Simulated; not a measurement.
Run report: C2H10AlAs, geometry relaxation (part 1 of 2)

The run: geometry relaxation of C2H10AlAs. Method and program: RKS PBE0-D4/def2-TZVP.

The geometry is a transition state displaced along its imaginary mode. The reaction was set up to form Al1–As7 and C2–H6 and to break Al1–C2 and H6–As7 (atoms counted from 1 in the order of the input); sticks are drawn by distance alone. Figures and captions count atoms from 1; the log counts them from 0 in places.

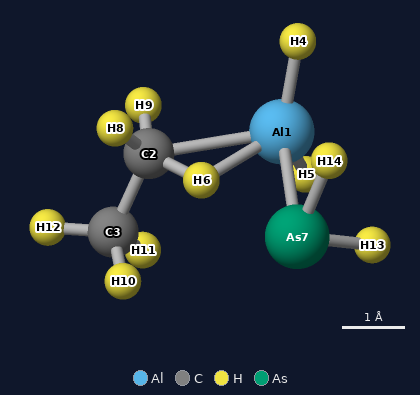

**Figure 1.** The input geometry (ball-and-stick view, seen at a tilt; atoms are numbered from 1 in the order of the input). Sticks mark near contacts. Bond lengths as drawn: Al–As 2.66 Å, Al–C 2.21 Å, Al–H 1.57 to 1.75 Å, As–H 1.52 Å, C–C 1.51 Å and C–H 1.09 to 1.17 Å.

Key numbers

- outcome: converged
- total energy: −69663.1850 eV
- mean-field energy: −69662.9582 eV
- dispersion energy: −0.2268 eV
- SCF solution under orbital rotations: stable
- largest force (length of the vector) at the end: 0.005 eV/Å
- dipole moment: 1.53 D
- hardware: 8 threads of Arm Neoverse V1, 23 GiB of memory available, shared host
- wall time: 53 s (CPU time 6.3 min)
- peak memory: 0.67 GiB

Input
```yaml
crystal:
  periodic: [false, false, false]
  atoms:
    - {symbol: Al, position_ang: [-1.048076, 1.016435, -0.293904]}
    - {symbol: C, position_ang: [0.801801, 0.294305, 0.678352]}
    - {symbol: C, position_ang: [0.808726, -1.066805, 1.339636]}
    - {symbol: H, position_ang: [-0.802813, 2.513601, -0.699612]}
    - {symbol: H, position_ang: [-2.194698, 0.405464, 0.587600]}
    - {symbol: H, position_ang: [0.380277, 0.004747, -0.378490]}
    - {symbol: As, position_ang: [-0.439423, -0.649419, -2.270237]}
    - {symbol: H, position_ang: [1.772387, 0.602563, 0.296792]}
    - {symbol: H, position_ang: [0.583523, 1.063261, 1.442596]}
    - {symbol: H, position_ang: [0.940613, -1.837685, 0.580925]}
    - {symbol: H, position_ang: [-0.136924, -1.267814, 1.853545]}
    - {symbol: H, position_ang: [1.614322, -1.170985, 2.064471]}
    - {symbol: H, position_ang: [-1.955103, -0.568063, -2.178075]}
    - {symbol: H, position_ang: [-0.324710, 0.660394, -3.023599]}
basis:
  gaussian: {orbitals: def2-TZVP}
hamiltonian: {xc: pbe0, dispersion: d4}
relax: {f_tol: 0.005, max_steps: 200}
```

Command:
```bash
dft run in.yaml --threads 8 --pin off --events-out ev --progress --plain --max-ram 19148MiB
```

The program's output
```
Functional definition: PBE0
  name "PBE0"
  cite "Adamo & Barone, J. Chem. Phys. 110, 6158 (1999) doi:10.1063/1.478522"
  cite "Perdew, Burke & Ernzerhof, Phys. Rev. Lett. 77, 3865 (1996) doi:10.1103/PhysRevLett.77.3865"
  parent pbe
  parameter a = 0.25
  parameter kappa = 0.804
  parameter beta = 0.06672455060314922
  exchange = (1 - a)*pbe_x(kappa = kappa, mu = beta*pi^2/3) + a*exact_x
  correlation = pbe_c(beta = beta)
1502 factors; their error is unknown
mean field evaluation 1: about -69654.4976 eV, gradient 5.5e1 eV
mean field evaluation 2: about -69650.9659 eV, gradient 6.4e1 eV
mean field evaluation 4: about -69661.4861 eV, gradient 2.3e0 eV
mean field evaluation 8: about -69661.4992 eV, gradient 3.2e-2 eV
mean field evaluation 16: about -69661.7453 eV, gradient 5.6e-5 eV
mean field -69661.74533986 eV, -2560.0219228128 hartree, gradient 5.6e-5 eV, S^2 0.000000; 0 other end points of the search recorded, 0 dependent functions left out
the calculation of the forces begins
reference -69661.74537732 eV, -2560.0219241896 hartree; 34, 34 occupied and 173, 173 virtual orbitals, 1502 factors
relax step   1: F+E_penalty+E_count = -69662.00583500 eV  Δ(F+E_penalty+E_count) = +0.000e0 eV  max|allowed force component| = 1.024e0 eV/Å  Δτ_max = 0.0000 Å  (27 SCF iters, accepted)
these checks for a lower state are left out or cut short: starts, cluster_reference, orbital_swaps, neighbouring_geometries, increment
1502 factors; their error is unknown
mean field -69662.20079543 eV, -2560.0386604964 hartree, gradient 1.9e-5 eV, S^2 0.000000; 0 other end points of the search recorded, 0 dependent functions left out
[... from here on the field's lines of each further geometry are left out, up to the last ...]
relax step   2: F+E_penalty+E_count = -69662.45566500 eV  Δ(F+E_penalty+E_count) = -4.498e-1 eV  max|allowed force component| = 1.015e0 eV/Å  Δτ_max = 0.1949 Å  (29 SCF iters, accepted)
relax step   3: F+E_penalty+E_count = -69662.87129029 eV  Δ(F+E_penalty+E_count) = -4.156e-1 eV  max|allowed force component| = 7.565e-1 eV/Å  Δτ_max = 0.1902 Å  (27 SCF iters, accepted)
relax step   4: F+E_penalty+E_count = -69663.06021509 eV  Δ(F+E_penalty+E_count) = -1.889e-1 eV  max|allowed force component| = 4.740e-1 eV/Å  Δτ_max = 0.1973 Å  (29 SCF iters, accepted)
relax step   5: F+E_penalty+E_count = -69663.11307848 eV  Δ(F+E_penalty+E_count) = -5.286e-2 eV  max|allowed force component| = 2.245e-1 eV/Å  Δτ_max = 0.2000 Å  (28 SCF iters, accepted)
relax step   6: F+E_penalty+E_count = -69663.15149710 eV  Δ(F+E_penalty+E_count) = -3.842e-2 eV  max|allowed force component| = 2.673e-1 eV/Å  Δτ_max = 0.1738 Å  (29 SCF iters, accepted)
relax step   7: F+E_penalty+E_count = -69663.16505145 eV  Δ(F+E_penalty+E_count) = -1.355e-2 eV  max|allowed force component| = 1.736e-1 eV/Å  Δτ_max = 0.0571 Å  (28 SCF iters, accepted)
relax step   8: F+E_penalty+E_count = -69663.16854890 eV  Δ(F+E_penalty+E_count) = -3.497e-3 eV  max|allowed force component| = 1.943e-1 eV/Å  Δτ_max = 0.2000 Å  (28 SCF iters, accepted)
relax step   9: F+E_penalty+E_count = -69663.15839913 eV  Δ(F+E_penalty+E_count) = +1.015e-2 eV  max|allowed force component| = 2.807e-1 eV/Å  Δτ_max = 0.1045 Å  (28 SCF iters, rejected (line search))
relax step  10: F+E_penalty+E_count = -69663.17760926 eV  Δ(F+E_penalty+E_count) = -9.060e-3 eV  max|allowed force component| = 8.753e-2 eV/Å  Δτ_max = 0.0522 Å  (29 SCF iters, accepted)
relax step  11: F+E_penalty+E_count = -69663.17964202 eV  Δ(F+E_penalty+E_count) = -2.033e-3 eV  max|allowed force component| = 8.368e-2 eV/Å  Δτ_max = 0.0880 Å  (29 SCF iters, accepted)
relax step  12: F+E_penalty+E_count = -69663.18025298 eV  Δ(F+E_penalty+E_count) = -6.110e-4 eV  max|allowed force component| = 9.950e-2 eV/Å  Δτ_max = 0.0700 Å  (29 SCF iters, accepted)
relax step  13: F+E_penalty+E_count = -69663.18317017 eV  Δ(F+E_penalty+E_count) = -2.917e-3 eV  max|allowed force component| = 3.583e-2 eV/Å  Δτ_max = 0.0661 Å  (29 SCF iters, accepted)
relax step  14: F+E_penalty+E_count = -69663.18345736 eV  Δ(F+E_penalty+E_count) = -2.872e-4 eV  max|allowed force component| = 2.828e-2 eV/Å  Δτ_max = 0.0209 Å  (29 SCF iters, accepted)
relax step  15: F+E_penalty+E_count = -69663.18392137 eV  Δ(F+E_penalty+E_count) = -4.640e-4 eV  max|allowed force component| = 1.656e-2 eV/Å  Δτ_max = 0.0180 Å  (29 SCF iters, accepted)
relax step  16: F+E_penalty+E_count = -69663.18415476 eV  Δ(F+E_penalty+E_count) = -2.334e-4 eV  max|allowed force component| = 1.885e-2 eV/Å  Δτ_max = 0.0212 Å  (30 SCF iters, accepted)
relax step  17: F+E_penalty+E_count = -69663.18440142 eV  Δ(F+E_penalty+E_count) = -2.467e-4 eV  max|allowed force component| = 5.820e-2 eV/Å  Δτ_max = 0.0577 Å  (29 SCF iters, accepted)
relax step  18: F+E_penalty+E_count = -69663.18457332 eV  Δ(F+E_penalty+E_count) = -1.719e-4 eV  max|allowed force component| = 3.738e-2 eV/Å  Δτ_max = 0.0082 Å  (31 SCF iters, accepted)
relax step  19: F+E_penalty+E_count = -69663.18474672 eV  Δ(F+E_penalty+E_count) = -1.734e-4 eV  max|allowed force component| = 1.110e-2 eV/Å  Δτ_max = 0.0291 Å  (29 SCF iters, accepted)
relax step  20: F+E_penalty+E_count = -69663.18488316 eV  Δ(F+E_penalty+E_count) = -1.364e-4 eV  max|allowed force component| = 1.272e-2 eV/Å  Δτ_max = 0.0366 Å  (28 SCF iters, accepted)
relax step  21: F+E_penalty+E_count = -69663.18491403 eV  Δ(F+E_penalty+E_count) = -3.087e-5 eV  max|allowed force component| = 1.315e-2 eV/Å  Δτ_max = 0.0161 Å  (29 SCF iters, accepted)
relax step  22: F+E_penalty+E_count = -69663.18492792 eV  Δ(F+E_penalty+E_count) = -1.389e-5 eV  max|allowed force component| = 1.080e-2 eV/Å  Δτ_max = 0.0139 Å  (29 SCF iters, accepted)
relax step  23: F+E_penalty+E_count = -69663.18493937 eV  Δ(F+E_penalty+E_count) = -1.145e-5 eV  max|allowed force component| = 7.209e-3 eV/Å  Δτ_max = 0.0017 Å  (31 SCF iters, accepted)
the calculation of the forces begins
reference -69662.95815947 eV, -2560.0664931116 hartree; 34, 34 occupied and 173, 173 virtual orbitals, 1502 factors
relax step  24: F+E_penalty+E_count = -69663.18494367 eV  Δ(F+E_penalty+E_count) = -4.297e-6 eV  max|allowed force component| = 4.858e-3 eV/Å  Δτ_max = 0.0017 Å  (31 SCF iters, accepted)
1502 factors; their error is unknown
mean field evaluation 192: about -69662.9578 eV, gradient 5.4e-1 eV
```

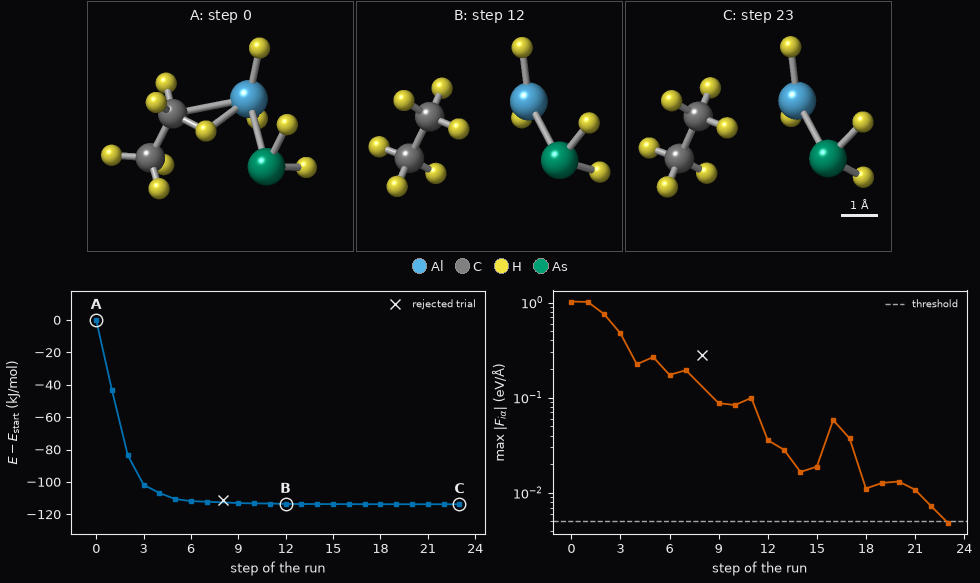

**Figure 2.** Frames of the relaxation (ball-and-stick view, seen at a tilt) above the curves, on which the letters mark them (the first geometry is step 0 here and step 1 in the log).

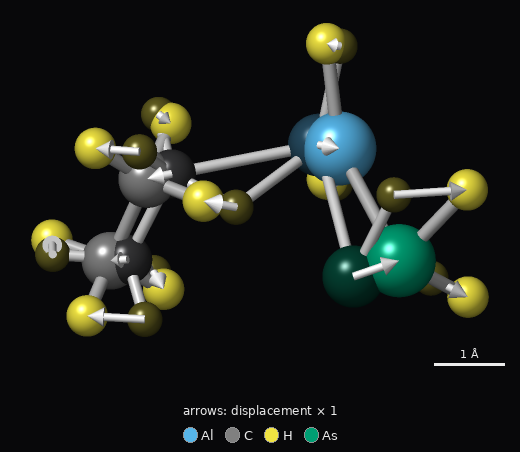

**Figure 3.** Start (faint) and end (solid) with the displacements as white arrows, at true length (ball-and-stick view, seen at a tilt). The two geometries are laid on each other by the best rigid fit. The largest move after the best rigid fit is that of H14, 1.07 Å. Largest moves by element: H 1.07 Å, As 0.70 Å, Al 0.37 Å, C 0.36 Å. Among the contacts that change: Al1–C2 2.211 → 2.823 Å, Al1–H6 1.752 → 2.292 Å, Al1–As7 2.655 → 2.444 Å, C2–H6 1.174 → 1.104 Å. Bonds break: Al1–H6 (1.75 → 2.29 Å). Among the angles that change: H6–C2–H9 136.3° → 110.8°, Al1–As7–H13 72.1° → 90.9°, C3–C2–H6 100.0° → 110.4°. After 23 geometry steps the energy has fallen by 113.8 kJ/mol. Largest force component: 1 eV/Å at the start, 0.0049 eV/Å at the end. The line search rejected the trial step at point 8 (counted from 0) and went back. (Atoms are counted from 1 in the order of the input.)

```
mean field -69662.95812018 eV, -2560.0664916676 hartree, gradient 2.1e-5 eV, S^2 0.000000; 1 other end points of the search recorded, 0 dependent functions left out
the calculation of the forces begins
reference -69662.95815947 eV, -2560.0664931116 hartree; 34, 34 occupied and 173, 173 virtual orbitals, 1502 factors
Total energy: -69663.18498296 eV, -2560.0748287212 hartree
Atom 0 at    -1.135711     1.023278    -0.660139 Å, force     0.000102    -0.000681     0.000668 eV/Å
Atom 1 at     1.107100     0.177698     0.830503 Å, force    -0.002229    -0.000580     0.004858 eV/Å
Atom 2 at     0.929495    -1.127977     1.580394 Å, force     0.000732     0.000886    -0.001552 eV/Å
Atom 3 at    -0.609119     2.520130    -0.643970 Å, force    -0.000245    -0.000110    -0.000524 eV/Å
Atom 4 at    -1.998247     0.445443     0.541100 Å, force     0.000192     0.000103     0.000056 eV/Å
Atom 5 at     0.891771     0.038070    -0.242774 Å, force     0.000192     0.000453    -0.001851 eV/Å
Atom 6 at    -0.887848    -0.320098    -2.687170 Å, force     0.001084     0.000453     0.000433 eV/Å
Atom 7 at     2.134141     0.547983     0.860006 Å, force     0.000525    -0.000362    -0.001195 eV/Å
Atom 8 at     0.481168     0.971475     1.252555 Å, force     0.000609    -0.000417    -0.000685 eV/Å
Atom 9 at     1.554994    -1.915543     1.156046 Å, force    -0.000036     0.000093     0.000169 eV/Å
Atom 10 at    -0.107958    -1.466365     1.543439 Å, force     0.000192     0.000401    -0.000199 eV/Å
Atom 11 at     1.203295    -1.012966     2.630986 Å, force    -0.000357    -0.000243     0.000177 eV/Å
Atom 12 at    -2.341766    -0.763087    -2.601456 Å, force    -0.000648     0.000195     0.000212 eV/Å
Atom 13 at    -1.221413     0.881958    -3.559520 Å, force    -0.000114    -0.000193    -0.000566 eV/Å
Dipole moment:     0.193299    -0.038432     0.251386 e Å
```

Trajectory as extended XYZ (Å, eV, eV/Å), 16 of the 24 frames kept, from step=1 to step=24
```
14
Properties=species:S:1:pos:R:3:forces:R:3 step=1 energy=-69662.00584
Al   -1.0481    1.0164   -0.2939   -0.1762  -0.4902  -1.0236
C     0.8018    0.2943    0.6784    1.0036  -0.1778   0.8799
C     0.8087   -1.0668    1.3396    0.0674  -0.2897   0.1612
H    -0.8028    2.5136   -0.6996    0.0661   0.1404   0.1403
H    -2.1947    0.4055    0.5876   -0.0099   0.0180   0.2267
H     0.3803    0.0047   -0.3785   -0.2506   0.7017   0.6030
As   -0.4394   -0.6494   -2.2702   -0.4746   0.2952   0.2114
H     1.7724    0.6026    0.2968    0.4073  -0.0744   0.0915
H     0.5835    1.0633    1.4426   -0.5259   0.0336  -0.6444
H     0.9406   -1.8377    0.5809    0.0141  -0.1670  -0.0026
H    -0.1369   -1.2678    1.8535    0.0714   0.0593  -0.0925
H     1.6143   -1.1710    2.0645    0.0530   0.0179   0.0745
H    -1.9551   -0.5681   -2.1781   -0.1735  -0.1085  -0.3666
H    -0.3247    0.6604   -3.0236   -0.0726   0.0416  -0.2588
14
Properties=species:S:1:pos:R:3:forces:R:3 step=3 energy=-69662.87129
Al   -1.0936    0.9283   -0.5020   -0.7565   0.7227   0.4254
C     0.9352    0.2818    0.7718    0.0459  -0.0073   0.1473
C     0.8667   -1.0941    1.4189   -0.0274   0.1651   0.0048
H    -0.7513    2.4943   -0.6238   -0.0240  -0.2551   0.0268
H    -2.1009    0.4089    0.6425    0.2108   0.0605  -0.1739
H     0.4999    0.1285   -0.2435    0.4440   0.0932   0.2854
As   -0.6499   -0.5642   -2.3279   -0.2883  -0.1849  -0.5737
H     1.9452    0.5991    0.4945   -0.0239   0.0091   0.2464
H     0.4634    1.0876    1.3696    0.2446  -0.3834  -0.2975
H     1.0208   -1.8692    0.6642    0.0935  -0.0070   0.0781
H    -0.1183   -1.2642    1.8602    0.0680   0.0091   0.0172
H     1.6259   -1.2045    2.1923   -0.0203  -0.0415   0.0732
H    -2.1718   -0.5941   -2.4944    0.1138  -0.0323  -0.1964
H    -0.4713    0.6618   -3.2225   -0.0804  -0.1483  -0.0631
14
Properties=species:S:1:pos:R:3:forces:R:3 step=4 energy=-69663.06022
Al   -1.1535    0.9584   -0.5244   -0.3289   0.0800  -0.0848
C     0.9951    0.2800    0.8274    0.1213  -0.4740  -0.2310
C     0.8918   -1.1004    1.4556    0.0330   0.1128  -0.0765
H    -0.7547    2.4995   -0.6178   -0.0176  -0.1043   0.0197
H    -2.0884    0.4121    0.6498    0.0949   0.0501  -0.0662
H     0.5711    0.2039   -0.1922    0.2387  -0.0263  -0.0444
As   -0.7590   -0.5635   -2.4236   -0.1598   0.1350   0.0085
H     2.0143    0.5991    0.6133    0.1091   0.0037   0.1005
H     0.5122    1.0555    1.4006   -0.1482   0.3248   0.3223
H     1.0726   -1.8722    0.7043    0.0654  -0.0153   0.0692
H    -0.1059   -1.2665    1.8636   -0.0038  -0.0146   0.0199
H     1.6212   -1.2246    2.2562   -0.0213  -0.0071   0.0578
H    -2.2668   -0.6144   -2.6661    0.0823   0.0199  -0.0622
H    -0.5501    0.6331   -3.3469   -0.0651  -0.0847  -0.0329
```
